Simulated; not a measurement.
# Si2GeH7 radical: one molecule under many settings

How do the results and run time of Si2GeH7 radical respond when the settings are drawn wide?

Program: an electronic-structure code, Gaussian basis. Level of theory: the settings change from run to run. These are calculated values, not measurements.

### Step 1. The relaxed structure

An earlier PBE0-D4 in a triple-zeta def2 set relaxation fixed the geometry.

SMILES `[SiH2][GeH2][SiH3]`, 10 atoms, charge 0, spin multiplicity 2.

Atoms are counted from 1 here; the program's logs count them from 0.

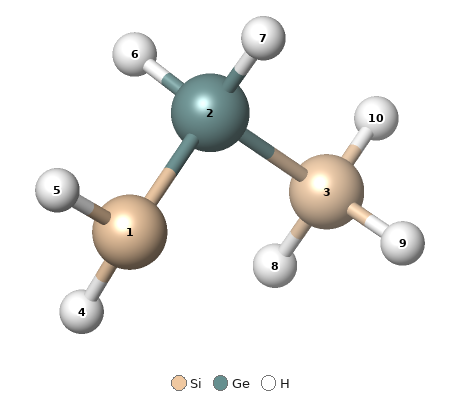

The geometry (silicon light orange, germanium teal, hydrogen white); atoms are numbered from 1 in the order of the file.

As a file:

```
atom     x (Å)     y (Å)     z (Å)
 Si1  -1.90822   0.62955  -0.83958
 Ge2   0.37770   0.79285  -0.23001
 Si3   1.00439  -1.09160   1.07971
  H4  -2.22623  -0.64033  -1.54941
  H5  -2.41990   1.78491  -1.62784
  H6   1.27741   0.87958  -1.48189
  H7   0.58169   2.08788   0.57739
  H8   0.76451  -2.33800   0.30557
  H9   0.18844  -1.13346   2.32145
 H10   2.44321  -1.02248   1.44761
```

### Step 2. B2GP-PLYP/def2-SVPD

This run has multiplicity 4, atoms shaken by 0.15 Å, finite nuclei, the search for lower states set to full.

The input, in.yaml:

```yaml
crystal:
  periodic: [false, false, false]
  atoms:
    - {symbol: Si, position_ang: [-1.792769, 0.621365, -0.977338]}
    - {symbol: Ge, position_ang: [0.275080, 0.734004, -0.324313]}
    - {symbol: Si, position_ang: [0.886498, -0.973868, 0.928108]}
    - {symbol: H, position_ang: [-2.496518, -0.488004, -1.216100]}
    - {symbol: H, position_ang: [-2.576212, 1.821495, -1.569342]}
    - {symbol: H, position_ang: [1.263303, 0.976159, -1.460383]}
    - {symbol: H, position_ang: [0.319767, 1.940705, 0.504196]}
    - {symbol: H, position_ang: [0.846684, -2.408186, 0.349367]}
    - {symbol: H, position_ang: [-0.007984, -1.074867, 2.314490]}
    - {symbol: H, position_ang: [2.296768, -1.259064, 1.304886]}
basis:
  gaussian: {orbitals: def2-SVPD, nuclear_model: gaussian}
magnetization: {spin_polarized: true, initial_magnetization: 3}
hamiltonian: {xc: {name: B2GP-PLYP}}
scf: {lower_state_search: full}
output: {forces: true}
```

Command:

```bash
dft run in.yaml --threads 4 --pin off --events-out ev --progress --plain --max-ram 10444MiB
```

The program printed, shortened:

```text
Functional definition: B2GP-PLYP
  name "B2GP-PLYP"
  cite "Karton, Tarnopolsky, Lamère, Schatz & Martin, J. Phys. Chem. A 112, 12868 (2008) doi:10.1021/jp801805p"
  cite "Becke, Phys. Rev. A 38, 3098 (1988) doi:10.1103/PhysRevA.38.3098"
  cite "Lee, Yang & Parr, Phys. Rev. B 37, 785 (1988) doi:10.1103/PhysRevB.37.785"
[...]
1382 factors; integrals over basis functions are off by at most 1.3e-3 eV
[...]
mean field -72337.09960370 eV, -2658.3393785887 hartree, gradient 4.6e-7 eV, S^2 3.765201; 13 other end points of the search recorded, 0 dependent functions left out
19 core orbitals not correlated: weight in the atoms' cores, before any rotation towards them, 1.000 or more for the frozen orbitals, at most 0.000 for the correlated occupied ones
reference -72337.09976784 eV, -2658.3393846207 hartree; 16, 13 occupied and 107, 110 virtual orbitals, 1382 factors
second order -14.42929055 eV of doubles, -0.00000000 eV of singles
[...]
Total energy: -72342.29431243 eV, -2658.5302806137 hartree
Atom 0 at    -1.792769     0.621365    -0.977338 Å, force    -2.119680     2.779507    -0.180630 eV/Å
Atom 1 at     0.275080     0.734004    -0.324313 Å, force     2.975580     1.302605    -1.113414 eV/Å
Atom 2 at     0.886498    -0.973868     0.928108 Å, force    -0.468290    -4.322939     3.325302 eV/Å
Atom 3 at    -2.496518    -0.488004    -1.216100 Å, force    -1.547181    -3.374945    -0.607764 eV/Å
Atom 4 at    -2.576212     1.821495    -1.569342 Å, force    -0.486600     0.655273    -0.430356 eV/Å
Atom 5 at     1.263303     0.976159    -1.460383 Å, force     0.177966    -0.116038    -0.167177 eV/Å
Atom 6 at     0.319767     1.940705     0.504196 Å, force    -0.067602     1.286735     0.802847 eV/Å
Atom 7 at     0.846684    -2.408186     0.349367 Å, force    -0.664993     0.945686    -0.173838 eV/Å
Atom 8 at    -0.007984    -1.074867     2.314490 Å, force     0.902556     0.457239    -1.920318 eV/Å
Atom 9 at     2.296768    -1.259064     1.304886 Å, force     1.298243     0.386877     0.465347 eV/Å
Dipole moment:     0.003960     0.120395    -0.104121 e Å
```

Run time: 56 s. Hardware: 4 threads of Arm Neoverse V2, shared host; peak memory 0.87 GiB.

Largest force 5.474 eV/Å, dipole 0.76 D, ⟨S²⟩ 3.765.

### Step 3. BHLYP/def2-TZVPD

This run has atoms shaken by 0.08 Å, the search for lower states set to full.

The input, in.yaml:

```yaml
crystal:
  periodic: [false, false, false]
  atoms:
    - {symbol: Si, position_ang: [-1.997318, 0.518181, -0.909127]}
    - {symbol: Ge, position_ang: [0.479628, 0.789610, -0.176284]}
    - {symbol: Si, position_ang: [0.943135, -1.221968, 1.082154]}
    - {symbol: H, position_ang: [-2.216292, -0.641036, -1.498192]}
    - {symbol: H, position_ang: [-2.351932, 1.825371, -1.630116]}
    - {symbol: H, position_ang: [1.241496, 0.860123, -1.488404]}
    - {symbol: H, position_ang: [0.627753, 2.064941, 0.695843]}
    - {symbol: H, position_ang: [0.687825, -2.308762, 0.338996]}
    - {symbol: H, position_ang: [0.026290, -1.178239, 2.269494]}
    - {symbol: H, position_ang: [2.369817, -1.063327, 1.506385]}
basis:
  gaussian: {orbitals: def2-TZVPD}
magnetization: {spin_polarized: true, initial_magnetization: 1}
hamiltonian: {xc: {name: BHLYP}}
scf: {lower_state_search: full}
```

Same command.

The program printed:

```text
Functional definition: BHLYP
  name "BHLYP"
  cite "Becke, J. Chem. Phys. 98, 1372 (1993) doi:10.1063/1.464304"
  cite "Becke, Phys. Rev. A 38, 3098 (1988) doi:10.1103/PhysRevA.38.3098"
  cite "Lee, Yang & Parr, Phys. Rev. B 37, 785 (1988) doi:10.1103/PhysRevB.37.785"
  parameter a = 0.5
  exchange = (1 - a)*b88_x + a*exact_x
  correlation = lyp_c
1443 factors; their error is unknown
mean field evaluation 1: about -72384.1123 eV, gradient 1.0e1 eV
mean field evaluation 2: about -72384.5908 eV, gradient 7.0e0 eV
mean field evaluation 4: about -72384.6935 eV, gradient 4.2e-1 eV
mean field evaluation 8: about -72385.1861 eV, gradient 2.2e-1 eV
mean field evaluation 16: about -72385.1862 eV, gradient 1.6e-4 eV
mean field evaluation 32: about -72384.6933 eV, gradient 1.5e-1 eV
mean field evaluation 64: about -72353.2062 eV, gradient 3.9e1 eV
mean field -72385.18621515 eV, -2660.1065289653 hartree, gradient 6.2e-5 eV, S^2 0.753759; 3 other end points of the search recorded, 0 dependent functions left out
reference -72385.18642978 eV, -2660.1065368529 hartree; 34, 33 occupied and 169, 170 virtual orbitals, 1443 factors
Total energy: -72385.18642978 eV, -2660.1065368529 hartree
```

Run time: 14 s. Hardware: 4 threads of Arm Neoverse V2, shared host; peak memory 0.93 GiB.

⟨S²⟩ 0.754.

### Step 4. wB97X/def2-mTZVP

Options: multiplicity 4, atoms shaken by 0.03 Å, high accuracy.

The input, in.yaml:

```yaml
crystal:
  periodic: [false, false, false]
  atoms:
    - {symbol: Si, position_ang: [-1.881264, 0.625610, -0.784349]}
    - {symbol: Ge, position_ang: [0.315066, 0.767704, -0.256061]}
    - {symbol: Si, position_ang: [0.999093, -1.120074, 1.063707]}
    - {symbol: H, position_ang: [-2.217882, -0.621941, -1.528424]}
    - {symbol: H, position_ang: [-2.422990, 1.859374, -1.609354]}
    - {symbol: H, position_ang: [1.272581, 0.866539, -1.468305]}
    - {symbol: H, position_ang: [0.586989, 2.116334, 0.650521]}
    - {symbol: H, position_ang: [0.755844, -2.360567, 0.319410]}
    - {symbol: H, position_ang: [0.215969, -1.101817, 2.335325]}
    - {symbol: H, position_ang: [2.463521, -0.968512, 1.501763]}
basis:
  gaussian: {orbitals: def2-mTZVP}
magnetization: {spin_polarized: true, initial_magnetization: 3}
hamiltonian: {xc: {name: wB97X}}
accuracy: high
```

Launched as before.

The program printed, shortened:

```text
Functional definition: wB97X
  name "wB97X"
  cite "Chai & Head-Gordon, J. Chem. Phys. 128, 084106 (2008) doi:10.1063/1.2834918"
  cite "Becke, J. Chem. Phys. 107, 8554 (1997) doi:10.1063/1.475007"
[...]
  # The coefficients of nought are those of the uniform gas.
[...]
      + exact_x_lr(omega)
[...]
      + integral(e_c_pw_opposite_spin*poly(b97_u_opposite, 1, cos1, cos2, cos3, cos4))
2030 factors; integrals over basis functions are off by at most 5.2e-9 eV
451 factors; integrals over basis functions are off by at most 2.3e-9 eV
[...]
mean field -72380.41744047 eV, -2659.9312797283 hartree, gradient 7.9e-8 eV, S^2 3.757902; 6 other end points of the search recorded, 0 dependent functions left out
reference -72380.41743771 eV, -2659.9312796268 hartree; 35, 32 occupied and 66, 69 virtual orbitals, 2030 factors
Total energy: -72380.41743771 eV, -2659.9312796268 hartree
```

Run time: 37 s. Hardware: 4 threads of Arm Neoverse V2, shared host; peak memory 1.2 GiB.

⟨S²⟩ 3.758.

### Step 5. B3LYP5/pcseg-2

Set apart from the defaults: a grid of angular degree 47.

The input, in.yaml:

```yaml
crystal:
  periodic: [false, false, false]
  atoms:
    - {symbol: Si, position_ang: [-1.908221, 0.629550, -0.839583]}
    - {symbol: Ge, position_ang: [0.377695, 0.792847, -0.230007]}
    - {symbol: Si, position_ang: [1.004393, -1.091599, 1.079714]}
    - {symbol: H, position_ang: [-2.226231, -0.640326, -1.549408]}
    - {symbol: H, position_ang: [-2.419896, 1.784907, -1.627840]}
    - {symbol: H, position_ang: [1.277414, 0.879585, -1.481889]}
    - {symbol: H, position_ang: [0.581690, 2.087882, 0.577387]}
    - {symbol: H, position_ang: [0.764513, -2.337999, 0.305568]}
    - {symbol: H, position_ang: [0.188437, -1.133464, 2.321453]}
    - {symbol: H, position_ang: [2.443206, -1.022484, 1.447605]}
basis:
  gaussian: {orbitals: pcseg-2, final_grid: {core_spheres: 20, valence_spheres: 16, degree: 47}}
magnetization: {spin_polarized: true, initial_magnetization: 1}
hamiltonian: {xc: {name: B3LYP5}}
output: {forces: true}
```

Launched as before.

The program printed, shortened:

```text
Functional definition: B3LYP5
  name "B3LYP5"
  cite "Stephens, Devlin, Chabalowski & Frisch, J. Phys. Chem. 98, 11623 (1994) doi:10.1021/j100096a001"
  cite "Becke, Phys. Rev. A 38, 3098 (1988) doi:10.1103/PhysRevA.38.3098"
  cite "Lee, Yang & Parr, Phys. Rev. B 37, 785 (1988) doi:10.1103/PhysRevB.37.785"
  cite "Vosko, Wilk & Nusair, Can. J. Phys. 58, 1200 (1980) doi:10.1139/p80-159"
[...]
1310 factors; their error is unknown
[...]
mean field -72383.87458120 eV, -2660.0583273067 hartree, gradient 5.8e-5 eV, S^2 0.752734; 0 other end points of the search recorded, 0 dependent functions left out
[...]
reference -72383.87492741 eV, -2660.0583400296 hartree; 34, 33 occupied and 175, 176 virtual orbitals, 1310 factors
Total energy: -72383.87492741 eV, -2660.0583400296 hartree
Atom 0 at    -1.908221     0.629550    -0.839583 Å, force    -0.231597     0.013731    -0.102125 eV/Å
Atom 1 at     0.377695     0.792847    -0.230007 Å, force     0.087840     0.094787    -0.027044 eV/Å
Atom 2 at     1.004393    -1.091599     1.079714 Å, force     0.097479    -0.186102     0.138460 eV/Å
Atom 3 at    -2.226231    -0.640326    -1.549408 Å, force     0.003893     0.053884     0.013744 eV/Å
Atom 4 at    -2.419896     1.784907    -1.627840 Å, force     0.010946    -0.051433     0.016087 eV/Å
Atom 5 at     1.277414     0.879585    -1.481889 Å, force     0.027373     0.019277    -0.019976 eV/Å
Atom 6 at     0.581690     2.087882     0.577387 Å, force     0.012949     0.023404     0.000292 eV/Å
Atom 7 at     0.764513    -2.337999     0.305568 Å, force     0.017883     0.057421     0.050995 eV/Å
Atom 8 at     0.188437    -1.133464     2.321453 Å, force     0.048477    -0.007740    -0.060262 eV/Å
Atom 9 at     2.443206    -1.022484     1.447605 Å, force    -0.075243    -0.017229    -0.010173 eV/Å
Dipole moment:     0.021853    -0.005616     0.036341 e Å
```

Wall time 6.5 s (4 threads of Arm Neoverse V2, shared host); peak memory 0.8 GiB.

Largest force 0.253 eV/Å, dipole 0.21 D, ⟨S²⟩ 0.753.

(Continued in part 2 of 2.)
